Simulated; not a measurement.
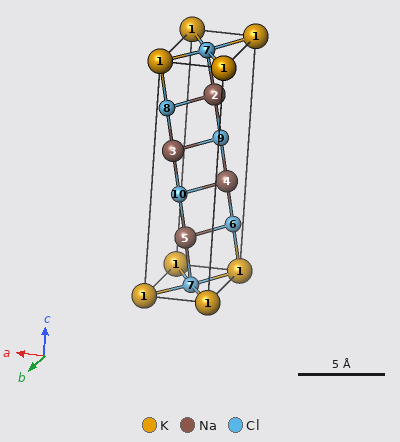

Figure 1. The structure (ball-and-stick view of the cell of the calculation, seen at an oblique angle; atoms are numbered from 1 in the order of the input). An atom can appear more than once, as a periodic image. Near neighbours in the periodic cell (some may lie outside the picture): K has 6 Cl at 2.86 to 3.06 Å; Na has 6 Cl at 2.79 to 3.11 Å; Cl has 1 K at 3.06 Å and 5 Na at 2.79 to 2.95 Å; Cl has 4 K at 2.86 to 3.03 Å and 2 Na at 2.88 to 3.11 Å; Cl has 6 Na at 2.83 to 2.95 Å.

# Run report: KNa4Cl5, single-point calculation

System: KNa4Cl5 (P1, 10 atoms in the cell).
Method: DFT PBE, scalar-relativistic, plane waves, PAW, no spin polarisation.

The structure derives from a Materials Project entry. Figures and captions count atoms from 1; the log counts them from 0 in places.

### Input
```yaml
crystal:
  lattice:
    - [0.0, -4.16687, 0.0]
    - [4.16687, 0.0, 0.0]
    - [-2.083435, 2.083435, 14.513189]
  atoms:
    - { symbol: K, position: [0.0, 0.0, 0.0] }
    - { symbol: Na, position: [0.396897, 0.396897, 0.793794] }
    - { symbol: Na, position: [0.798298, 0.798298, 0.596596] }
    - { symbol: Na, position: [0.201702, 0.201702, 0.403404] }
    - { symbol: Na, position: [0.603103, 0.603103, 0.206206] }
    - { symbol: Cl, position: [0.105419, 0.105419, 0.210838] }
    - { symbol: Cl, position: [0.5194071532, 0.4904000216, -0.0077129778] }
    - { symbol: Cl, position: [0.894581, 0.894581, 0.789162] }
    - { symbol: Cl, position: [0.299327, 0.299327, 0.598654] }
    - { symbol: Cl, position: [0.700673, 0.700673, 0.401346] }
basis:
  ecutwfc: 420
  fft_grid_basis: typed
kpoints:
  mp_grid: { grid: [6, 6, 6] }
hamiltonian:
  xc: pbe
  pseudopotentials: { kind: paw }
scf:
  occupations: { method: gaussian, width: 0.05 }
output:
  forces: true
  stress: true
  eigenvalues: true
  bader: true
  write_density: true
  volumetric_format: npy
```

Run as:
```bash
dft run input.yaml --threads 2 --pin off --max-ram 4096MiB --backend cpu --events-out ev --progress --plain --runs-dir out
```

### Output
```
Engine: dft, aarch64-unknown-linux-gnu
Pseudopotentials: kind: paw
Pseudopotential: K, paw, valence charge 9, recommended cutoff 420 eV (normal), K.paw
Pseudopotential: Na, paw, valence charge 9, recommended cutoff 420 eV (normal), Na.paw
Pseudopotential: Cl, paw, valence charge 7, recommended cutoff 420 eV (normal), Cl.paw
Functional definition: PBE
  parameter kappa = 0.804
  parameter beta = 0.06672455060314922
  exchange = pbe_x(kappa = kappa, mu = beta*pi^2/3)
  correlation = pbe_c(beta = beta)
Crystal: 10 atoms, lattice volume = 251.990 Å³
Basis set: ecut = 420 eV, 4909 PW (Γ), exchange–correlation on 60×60×200 points (8 copies of the dense FFT grid, shifted against one another)
Bands: 50, of which v1, the nominal top of the filled ones, is band 40 counted from 1 (39 counted from 0)
Symmetry: 1 space group operations
Space group: P1 (ITA 1), of the structure as read, at distance tolerance 6.3e-5 Å
k-points: 112 of 216 (time reversal used)
Non-local potential: K, projectors of the file, l = 0: 3, l = 1: 2, l = 2: 2
Non-local potential: Na, projectors of the file, l = 0: 3, l = 1: 2, l = 2: 1
Non-local potential: Cl, projectors of the file, l = 0: 2, l = 1: 2, l = 2: 2
PAW form: soft (Blöchl's): semilocal exchange-correlation on the pseudo side does not see the compensation charge
PAW one-centre angular grid: K, 110 points (default); XC on 64 Gauss nodes
PAW one-centre angular grid: Na, 110 points (default); XC on 64 Gauss nodes
PAW one-centre angular grid: Cl, 110 points (default); XC on 64 Gauss nodes
Initial density: superposition of atomic densities (neutral atoms: chi_scale 0, normalization atom), corrected by the library's trained network
Initial wavefunctions: pseudopotential atomic-orbital guess
Functional: x = pbe(κ = 0.804, μ = 0.2195149727645171), c = pbe(β = 0.06672455060314922)
SCF iter   1: F=—  HF=-12899.156080 eV  |F-HF|=—  |Δ(HF+E_count)|=         —  Δρ=3.58e-4  dr2=1.39e-3  ethr=1.77e-3  ⟨swp⟩=9.3  Hψ=24800  notcnv=0  defer=42
preconditioner: auto → Resta (q_TF=auto, 2.253 Å⁻¹)  ε∞=2.6  [insulator: Δε(μ)=4.775 eV  Ē_g=12.628 eV  σ=0.050 eV  W_gap=1.00  n_scr=54 (ndim 8)  ℏωp=15.9 eV  f_vac=0.056  D(μ)=0.00/eV (n_scr^D=0)  ε∞_Penn≈2.6]
SCF iter   2: F=—  HF=-12899.151557 eV  |F-HF|=—  |Δ(HF+E_count)|=   4.52e-3  Δρ=2.54e-4  dr2=4.19e-4  ethr=1.74e-6  ⟨swp⟩=2.6  Hψ=11042  notcnv=0  defer=96
SCF iter   3: F=—  HF=-12899.151415 eV  |F-HF|=—  |Δ(HF+E_count)|=   1.42e-4  Δρ=9.77e-5  dr2=8.79e-5  ethr=5.24e-7  ⟨swp⟩=2.6  Hψ=8550  notcnv=0  defer=40
automatic band count: iteration 3 solves 49 bands in place of 50: the levels show a gap, and the empty bands left out lie too high to hold charge; the band table lists the bands solved (type scf.n_extra_bands for more)
SCF iter   4: F=—  HF=-12899.151453 eV  |F-HF|=—  |Δ(HF+E_count)|=   3.76e-5  Δρ=4.24e-5  dr2=7.92e-6  ethr=1.10e-7  ⟨swp⟩=2.0  Hψ=8950  notcnv=0  defer=40
SCF iter   5: F=—  HF=-12899.151452 eV  |F-HF|=—  |Δ(HF+E_count)|=   3.93e-7  Δρ=1.19e-5  dr2=3.66e-7  ethr=9.89e-9  ⟨swp⟩=2.0  Hψ=6838  notcnv=0  defer=40
SCF iter   6: F=-12899.151452 eV  HF=-12899.151452 eV  |F-HF|=9.03e-9  |Δ(HF+E_count)|=   6.25e-8  Δρ=3.32e-6  dr2=2.59e-8  ethr=1.25e-10  ⟨swp⟩=10.7  Hψ=24441  notcnv=0
SCF 1 converged in 6 iterations: F = -12899.151452 eV  dr2 = 2.59e-8
  greatest PAW one-centre occupation: 0.999 electrons in one spin orbital (limit 2), on the Na atom at site 4 (counted from 0), in its partial waves of l = 0
SCF converged after 6 iterations
Free energy (F): -12899.151452 eV
Harris-Foulkes:  -12899.151452 eV  (|F-HF|=9.03e-9)
Internal energy: -12899.151452 eV  (E = F + TS)
E sigma→0 (E₀):  -12899.151452 eV
Fermi energy:    3.184779 eV
--- Per-component energies (eV) ---
  E_band       = -1097.339655
  E_kinetic    = 1547.402331
  E_local      = -7122.054188  (includes V_loc(G=0)·N_el)
  E_nonlocal   = 614.980329
  E_hartree    = 2508.145408
  E_xc         = -830.916541
  E_vxc        = -980.722872  (∫ρ·V_xc dr)
  E_paw        = -5131.443084  (= ΣΔE_a)
  E_vpaw       = -173.239781  (= ΣTr[D̂ρ^β])
  E_aug_tail   = 0.000292  (compensation charges beyond the density's cutoff)
  E_ewald      = -4485.265999
  E_smearing   = -0.000000  (= −TS)
  E_closure    = 0.000000  (closes the sum)
  Σ components = -12899.151452   (vs F -12899.151452, Δ=0.00e0)
--- Forces (eV/Å), atoms counted from 1 ---
  atom   1  K     -0.07755063    -0.30255520    -0.05058761
  atom   2  Na    -0.00144401    -0.00585161    -0.06921452
  atom   3  Na    -0.00005046    -0.00020246     0.02727031
  atom   4  Na    -0.00003692    -0.00014913     0.05306821
  atom   5  Na    -0.00186264    -0.00754168     0.05532222
  atom   6  Cl    -0.00228381    -0.00921869    -0.00518028
  atom   7  Cl     0.08662927     0.33922634     0.13503823
  atom   8  Cl    -0.00330013    -0.01329697    -0.06198118
  atom   9  Cl    -0.00005840    -0.00023557    -0.07990022
  atom  10  Cl    -0.00004277    -0.00017367    -0.00381713
  max |Σ_I F_I| component: 1.80e-5 eV/Å
--- Stress (GPa, compression-positive) ---
        0.117559       0.028339      -0.004871
        0.028339       0.077943      -0.018979
       -0.004871      -0.018979       0.103461
  P = ⅓ Tr σ = 0.0997 GPa (0.997 kbar)
--- Band table (eV; the first three rows and the last of 112) ---
  k-point 0: bands = ["-48.6891", "-48.3280", "-48.3236", "-48.2232", "-26.1195", "-20.6038", "-20.5999", "-20.5997", "-20.2440", "-20.2406", "-20.2402", "-20.2391", "-20.2391", "-20.2367", "-20.1385", "-20.1385", "-20.1362", "-11.7994", "-11.6466", "-11.5868", "-11.4710", "-11.3540", "-9.6477", "-9.6394", "-9.6197", "-0.5991", "-0.4386", "-0.0260", "0.0652", "0.1717", "0.1722", "0.3594", "0.3600", "0.5316", "0.5332", "0.5963", "0.5995", "0.7323", "0.7985", "0.7994", "5.5701", "6.7687", "7.0398", "7.6940", "8.1038", "8.8102", "8.9266", "9.6511", "10.1909"]
  k-point 1: bands = ["-48.6891", "-48.3280", "-48.3236", "-48.2232", "-26.1195", "-20.6038", "-20.5999", "-20.5997", "-20.2440", "-20.2406", "-20.2402", "-20.2391", "-20.2391", "-20.2367", "-20.1385", "-20.1385", "-20.1362", "-11.7997", "-11.6480", "-11.5822", "-11.4752", "-11.3527", "-9.6477", "-9.6394", "-9.6197", "-0.5976", "-0.4270", "-0.1224", "0.1672", "0.1712", "0.1771", "0.3638", "0.3644", "0.5156", "0.5175", "0.6105", "0.6137", "0.7064", "0.7962", "0.7971", "5.6146", "6.5550", "7.2507", "7.6934", "8.0839", "8.7829", "8.9459", "9.5757", "10.2404"]
  k-point 2: bands = ["-48.6891", "-48.3280", "-48.3236", "-48.2232", "-26.1195", "-20.6038", "-20.5999", "-20.5997", "-20.2440", "-20.2406", "-20.2402", "-20.2391", "-20.2391", "-20.2367", "-20.1385", "-20.1385", "-20.1362", "-11.8002", "-11.6505", "-11.5727", "-11.4841", "-11.3503", "-9.6477", "-9.6394", "-9.6197", "-0.5947", "-0.3911", "-0.2338", "0.1701", "0.1703", "0.3103", "0.3741", "0.3750", "0.4905", "0.4928", "0.6304", "0.6339", "0.6392", "0.7913", "0.7920", "5.7379", "6.2729", "7.5160", "7.6921", "8.0253", "8.7232", "8.9935", "9.4478", "10.2468"]
  k-point 111: bands = ["-48.6889", "-48.3278", "-48.3234", "-48.2230", "-26.1009", "-20.6057", "-20.6055", "-20.6022", "-20.2465", "-20.2462", "-20.2448", "-20.2448", "-20.2422", "-20.2355", "-20.1441", "-20.1441", "-20.1353", "-11.6303", "-11.5563", "-11.4244", "-11.3305", "-11.3192", "-9.7973", "-9.7820", "-9.5879", "-0.6529", "-0.6477", "-0.4279", "-0.4019", "-0.1463", "-0.0865", "0.0177", "0.0348", "0.1218", "0.1261", "0.2085", "0.2369", "0.3342", "0.3571", "0.3794", "7.8587", "8.0020", "8.0347", "8.3387", "8.6634", "8.9977", "9.2111", "9.4576", "9.8346"]
--- Bader charges: 10 sites ---
  site symbol  charge [e]  shift [e]
     0      K      0.8134     0.0000
     1     Na      0.8783     0.0001
     2     Na      0.8769     0.0001
     3     Na      0.8769     0.0001
     4     Na      0.8807     0.0001
     5     Cl     -0.8704     0.0001
     6     Cl     -0.8320     0.0000
     7     Cl     -0.8689     0.0001
     8     Cl     -0.8774     0.0001
     9     Cl     -0.8775     0.0001
  estimated error of the sums over rays = 4.0e-4 e
```

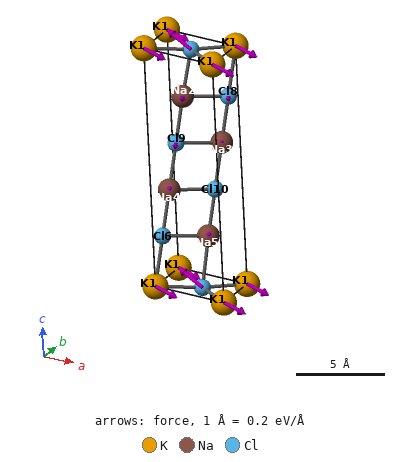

Figure 2. Forces on the atoms as pink arrows (ball-and-stick view of the cell of the calculation, seen at an oblique angle; atoms are numbered from 1 in the order of the input); the smallest are left out. The largest act on Cl7 (0.38 eV/Å); K1 (0.32 eV/Å). The geometry is not a stationary point of this energy.

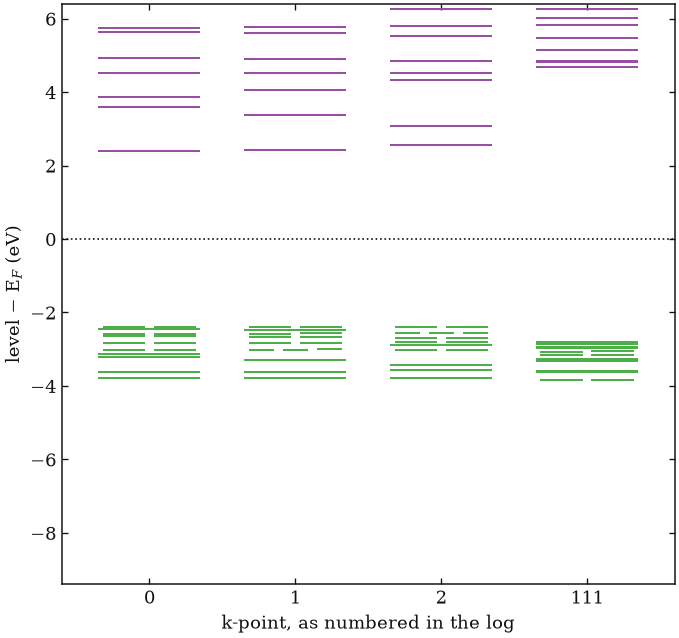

Figure 3. Kohn–Sham levels near the Fermi level (dotted) at the few k-points that the log prints; levels within 0.02 eV of each other stand side by side. Among these points the highest filled and lowest empty levels are 4.77 eV apart, which is the gap on the mesh.

### Summary

- outcome: converged
- space group (tolerance 0.01 Å): P1 (1)
- electrons treated: 80
- free energy: −12899.1515 eV
- Fermi energy: 3.185 eV
- gap on the k-point mesh: 4.77 eV
- pressure: 0.10 GPa
- largest force (length of the vector): 0.375 eV/Å
- hardware: 2 threads of Arm Neoverse N1, 98 GiB of memory available, shared host
- wall time: 2 min (CPU time 4 min)
- peak memory: 1.1 GiB
